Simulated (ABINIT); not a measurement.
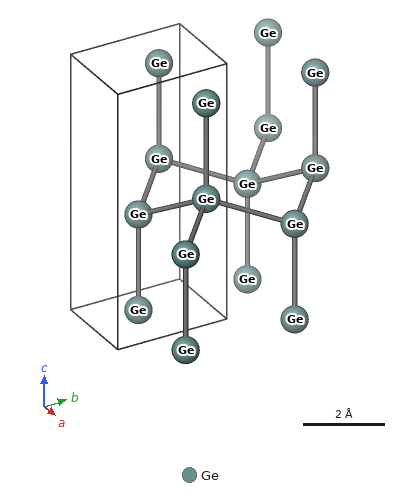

The structure as given in the input (ball-and-stick view of the cell of the calculation, repeated 2 × 2 × 1, seen slightly off an axis). An atom can appear more than once, as a periodic image. Near neighbours in the periodic cell (some may lie outside the picture): Ge has 4 Ge at 2.45 to 2.47 Å.

## Oneshot calculation of Ge (part 1 of 3)

Ge (P6₃/mmc, 4 atoms in the cell), computed with Kohn-Sham DFT of a periodic cell, PBEsol, PseudoDojo NC SR PBEsol v0.4.1 standard, no spin polarisation (ABINIT 10.8.3).

The structure derives from a Materials Project entry.

Input
```
# Datasets
ndtset 3

# Pseudopotentials
pp_dirpath "./"
pseudos "Ge.upf"

# Structure
acell 3*1.0
rprim
     7.5543424031     0.0000000000     0.0000000000
    -3.7771712017     6.5422524301     0.0000000000
     0.0000000000     0.0000000000    12.4710169184
ntypat 1
znucl 32
natom 4
typat 1 1 1 1
xred
            1/3            2/3   0.9370987500
            2/3            1/3   0.4370987500
            1/3            2/3   0.5629012500
            2/3            1/3   0.0629012500

# Plane-wave basis
ecut 35.0

# k points
kptopt 1
ngkpt 6 6 2
nshiftk 1
shiftk 0.0 0.0 0.0
istwfk *1

# Exchange and correlation
ixc -116133

# Bands and occupations
occopt 1

# SCF cycle
nstep 80
diemac 6.0

# Output
iomode 3
prteig 0
prtebands 0

# Dataset 1: ground state
nband1 28
tolvrs1 1.0e-12
prtden1 1
prtwf1 0

# Dataset 2: empty bands at fixed density
iscf2 -2
getden2 1
nband2 40
nbdbuf2 4
tolwfr2 1.0e-12
nstep2 120
prtden2 0

# Dataset 3: self-energy
optdriver3 4
getwfk3 2
nband3 36
ecutsigx3 35.0
ecutwfn3 35.0
symsigma3 1
gwcalctyp3 5
ixc_sigma3 40
getden3 1
fftgw3 01
gw_qprange3 2
```

Run on 1 thread of Intel Xeon @ 2.50GHz (Skylake/Cascade Lake), 16 GiB of memory available, shared host.

Command:
```bash
abinit run.abi > log 2>&1
```

What the program printed
```
.Version 10.8.3 of ABINIT
 DATASET    1 : space group P6_3/m m c (#194); Bravais hP (primitive hexag.)
================================================================================
 Values of the parameters that define the memory need for DATASET  1.
     intxc =       0    ionmov =       0      iscf =       7    lmnmax =       6
     lnmax =       6     mgfft =      72  mpssoang =       3    mqgrid =    3322
     natom =       4  nloc_mem =       1    nspden =       1   nspinor =       1
    nsppol =       1      nsym =      24    n1xccc =    2501    ntypat =       1
    occopt =       1   xclevel =       2
       mpw =        6114          nfft =      145800          nkpt =          14
================================================================================
================================================================================

 DATASET    2 : space group P6_3/m m c (#194); Bravais hP (primitive hexag.)
================================================================================
 Values of the parameters that define the memory need for DATASET  2.
     intxc =       0    ionmov =       0      iscf =      -2    lmnmax =       6
     lnmax =       6     mgfft =      72  mpssoang =       3    mqgrid =    3322
     natom =       4  nloc_mem =       1    nspden =       1   nspinor =       1
    nsppol =       1      nsym =      24    n1xccc =    2501    ntypat =       1
    occopt =       1   xclevel =       2
       mpw =        6114          nfft =      145800          nkpt =          14
================================================================================
================================================================================

 DATASET    3 : space group P6_3/m m c (#194); Bravais hP (primitive hexag.)
================================================================================
 Values of the parameters that define the memory need for DATASET  3.
     intxc =       0    ionmov =       0      iscf =       7    lmnmax =       6
     lnmax =       6     mgfft =      72  mpssoang =       3    mqgrid =    3322
     natom =       4  nloc_mem =       1    nspden =       1   nspinor =       1
    nsppol =       1      nsym =      24    n1xccc =    2501    ntypat =       1
    occopt =       1   xclevel =       0
       mpw =        6114          nfft =      145800          nkpt =          14
================================================================================
================================================================================

--------------------------------------------------------------------------------
------------- Echo of variables that govern the present computation ------------
--------------------------------------------------------------------------------
 -outvars: echo values of preprocessed input variables --------
            acell      1.0000000000E+00  1.0000000000E+00  1.0000000000E+00 Bohr
              amu      7.26100000E+01
           diemac      6.00000000E+00
             ecut      3.50000000E+01 Hartree
         ecutsigx1     0.00000000E+00 Hartree
         ecutsigx2     0.00000000E+00 Hartree
         ecutsigx3     3.50000000E+01 Hartree
          ecutwfn1     0.00000000E+00 Hartree
          ecutwfn2     0.00000000E+00 Hartree
          ecutwfn3     3.50000000E+01 Hartree
            fftgw1         21
            fftgw2         21
            fftgw3          1
           getden1          0
           getden2          1
           getden3          1
           getwfk1          0
           getwfk2          0
           getwfk3          2
        gwcalctyp1          0
        gwcalctyp2          0
        gwcalctyp3          5
       gw_qprange1          0
       gw_qprange2          0
       gw_qprange3          2
             iscf1          7
             iscf2         -2
             iscf3          7
              ixc     -116133
        ixc_sigma1          1
        ixc_sigma2          1
        ixc_sigma3         40
           jdtset        1    2    3
                       outvar_i_n : Printing only first  50 k-points.
         kptrlatt        6    0    0      0    6    0      0    0    2
          kptrlen      2.49420338E+01
            natom           4
            nband1         28
            nband2         40
            nband3         36
          nbandhf          28
           nbdbuf1          0
           nbdbuf2          4
           nbdbuf3          0
           ndtset           3
            ngfft          45      45      72
             nkpt          14
           nkpthf          72
          npwsigx1          0
          npwsigx2          0
          npwsigx3       6063
            nstep1         80
            nstep2        120
            nstep3         80
             nsym          24
           ntypat           1
        optdriver1          0
        optdriver2          0
        optdriver3          4
           prtden1          1
           prtden2          0
           prtden3          1
        prtebands           0
           prteig           0
            prtwf1          0
            prtwf2          1
            prtwf3          1
            rprim      7.5543424031E+00  0.0000000000E+00  0.0000000000E+00
                      -3.7771712017E+00  6.5422524301E+00  0.0000000000E+00
                       0.0000000000E+00  0.0000000000E+00  1.2471016918E+01
          spgroup         194
           tolvrs1     1.00000000E-12
           tolvrs2     0.00000000E+00
           tolvrs3     0.00000000E+00
           tolwfr1     0.00000000E+00
           tolwfr2     1.00000000E-12
           tolwfr3     0.00000000E+00
            typat      1  1  1  1
          usefock1          0
          usefock2          0
          usefock3          1
           xangst     -5.2917721069E-11  2.3080072611E+00  6.1842688235E+00
                       1.9987929202E+00  1.1540036305E+00  2.8845798508E+00
                      -5.2917721069E-11  2.3080072611E+00  3.7147980948E+00
                       1.9987929202E+00  1.1540036305E+00  4.1510912200E-01
            xcart     -1.0000000003E-10  4.3615016201E+00  1.1686574365E+01
                       3.7771712015E+00  2.1807508100E+00  5.4510659063E+00
                      -1.0000000003E-10  4.3615016201E+00  7.0199510121E+00
                       3.7771712015E+00  2.1807508100E+00  7.8444255294E-01
             xred      3.3333333333E-01  6.6666666667E-01  9.3709875000E-01
                       6.6666666667E-01  3.3333333333E-01  4.3709875000E-01
                       3.3333333333E-01  6.6666666667E-01  5.6290125000E-01
                       6.6666666667E-01  3.3333333333E-01  6.2901250000E-02
            znucl       32.00000

================================================================================

 chkinp: Checking input parameters for consistency, jdtset=   1.

 chkinp: Checking input parameters for consistency, jdtset=   2.

 chkinp: Checking input parameters for consistency, jdtset=   3.

================================================================================
== DATASET  1 ==================================================================

--- !DatasetInfo
iteration_state: {dtset: 1, }
dimensions: {natom: 4, nkpt: 14, mband: 28, nsppol: 1, nspinor: 1, nspden: 1, mpw: 6114, }
cutoff_energies: {ecut:  35.0, pawecutdg:  -1.0, }
electrons: {nelect:   5.60000000E+01, charge:   0.00000000E+00, occopt:   1.00000000E+00, tsmear:   1.00000000E-02, }
meta: {optdriver: 0, ionmov: 0, optcell: 0, iscf: 7, paral_kgb: 0, }
...

 Real(R)+Recip(G) space primitive vectors, cartesian coordinates (Bohr,Bohr^-1):
 R(1)=  7.5543424  0.0000000  0.0000000  G(1)=  0.1323742  0.0764263  0.0000000
 R(2)= -3.7771712  6.5422524  0.0000000  G(2)=  0.0000000  0.1528526  0.0000000
 R(3)=  0.0000000  0.0000000 12.4710169  G(3)=  0.0000000  0.0000000  0.0801859
 Unit cell volume ucvol=  6.1634777E+02 bohr^3
 Angles (23,13,12)=  9.00000000E+01  9.00000000E+01  1.20000000E+02 degrees

 getcut: wavevector=  0.0000  0.0000  0.0000  ngfft=  45  45  72
         ecut(hartree)=     35.000   => boxcut(ratio)=   2.16786

--- Pseudopotential description ------------------------------------------------
- pspini: atom type   1  psp file is ./Ge.upf
  32.00000  14.00000  180301                  znucl, zion, pspdat
12 -116133 2 -1 1560                          pspcod,pspxc,lmax,lloc,mmax
     nproj     2     2     2

   6.91432303E+03                                ecore*ucvol(ha*bohr**3)
--------------------------------------------------------------------------------

================================================================================

--- !BeginCycle
iteration_state: {dtset: 1, }
solver: {iscf: 7, nstep: 80, nline: 4, wfoptalg: 0, }
tolerances: {tolvrs: 1.00E-12, }
...

     iter   Etot(hartree)      deltaE(h)  residm     vres2
 ETOT  1  -343.66989262445    -3.437E+02 7.727E-01 7.253E+03
 ETOT  2  -355.15989822101    -1.149E+01 2.253E-01 9.262E+03
 ETOT  3  -356.49147070606    -1.332E+00 5.006E-02 2.143E+03
 ETOT  4  -356.64921776189    -1.577E-01 2.561E-03 1.078E+03
 ETOT  5  -356.74231511701    -9.310E-02 4.619E-04 4.190E+02
 ETOT  6  -356.77807441611    -3.576E-02 1.266E-04 1.668E+02
 ETOT  7  -356.79885646297    -2.078E-02 2.890E-04 2.219E+01
 ETOT  8  -356.80213638918    -3.280E-03 4.293E-04 4.296E-02
 ETOT  9  -356.80215865507    -2.227E-05 6.841E-04 1.099E-01
 ETOT 10  -356.80221157108    -5.292E-05 9.495E-04 4.805E-04
 ETOT 11  -356.80225043551    -3.886E-05 9.291E-04 1.918E-03
 ETOT 12  -356.80228547480    -3.504E-05 8.226E-04 9.894E-04
 ETOT 13  -356.80231374470    -2.827E-05 6.164E-04 1.357E-03
 ETOT 14  -356.80233396193    -2.022E-05 4.409E-04 1.792E-03
 ETOT 15  -356.80234704102    -1.308E-05 2.706E-04 3.389E-03
 ETOT 16  -356.80235499290    -7.952E-06 1.586E-04 4.489E-03
 ETOT 17  -356.80236021075    -5.218E-06 8.386E-05 3.970E-04
 ETOT 18  -356.80236288579    -2.675E-06 4.558E-05 1.829E-04
 ETOT 19  -356.80236431669    -1.431E-06 2.425E-05 7.971E-04
 ETOT 20  -356.80236521863    -9.019E-07 1.317E-05 2.554E-04
 ETOT 21  -356.80236568860    -4.700E-07 6.977E-06 2.399E-04
 ETOT 22  -356.80236597121    -2.826E-07 3.871E-06 5.683E-05
 ETOT 23  -356.80236612189    -1.507E-07 2.062E-06 7.340E-06
 ETOT 24  -356.80236620323    -8.134E-08 1.152E-06 5.243E-08
 ETOT 25  -356.80236624812    -4.489E-08 6.170E-07 1.139E-10
 ETOT 26  -356.80236627312    -2.499E-08 3.434E-07 1.586E-10
 ETOT 27  -356.80236628708    -1.396E-08 1.853E-07 2.644E-10
 ETOT 28  -356.80236629487    -7.789E-09 1.025E-07 4.817E-10
 ETOT 29  -356.80236629924    -4.367E-09 5.561E-08 2.111E-10
 ETOT 30  -356.80236630168    -2.445E-09 3.056E-08 2.271E-10
 ETOT 31  -356.80236630305    -1.368E-09 1.667E-08 1.442E-10
 ETOT 32  -356.80236630382    -7.657E-10 9.103E-09 1.182E-10
 ETOT 33  -356.80236630426    -4.430E-10 4.995E-09 1.835E-10
 ETOT 34  -356.80236630451    -2.540E-10 2.709E-09 9.480E-11
 ETOT 35  -356.80236630465    -1.386E-10 1.494E-09 7.257E-11
 ETOT 36  -356.80236630471    -6.236E-11 8.058E-10 9.351E-11
 ETOT 37  -356.80236630477    -6.037E-11 4.470E-10 1.044E-10
 ETOT 38  -356.80236630480    -2.387E-11 2.395E-10 3.071E-11
 ETOT 39  -356.80236630480     1.705E-12 1.337E-10 1.650E-11
 ETOT 40  -356.80236630482    -1.933E-11 7.115E-11 1.725E-11
 ETOT 41  -356.80236630481     7.049E-12 4.133E-11 2.276E-11
 ETOT 42  -356.80236630482    -9.152E-12 3.248E-11 5.111E-11
 ETOT 43  -356.80236630483    -1.472E-11 1.362E-11 4.844E-11
 ETOT 44  -356.80236630483     5.230E-12 1.495E-11 1.743E-12
 ETOT 45  -356.80236630483     2.046E-12 4.492E-12 1.246E-12
 ETOT 46  -356.80236630483    -1.080E-12 6.865E-12 7.169E-13

 At SCF step   46       vres2   =  7.17E-13 < tolvrs=  1.00E-12 =>converged.

 Cartesian components of stress tensor (hartree/bohr^3)
  sigma(1 1)=  3.86854245E-05  sigma(3 2)=  0.00000000E+00
  sigma(2 2)=  3.86854237E-05  sigma(3 1)=  0.00000000E+00
  sigma(3 3)=  8.16152646E-05  sigma(2 1)=  4.18203924E-13
```
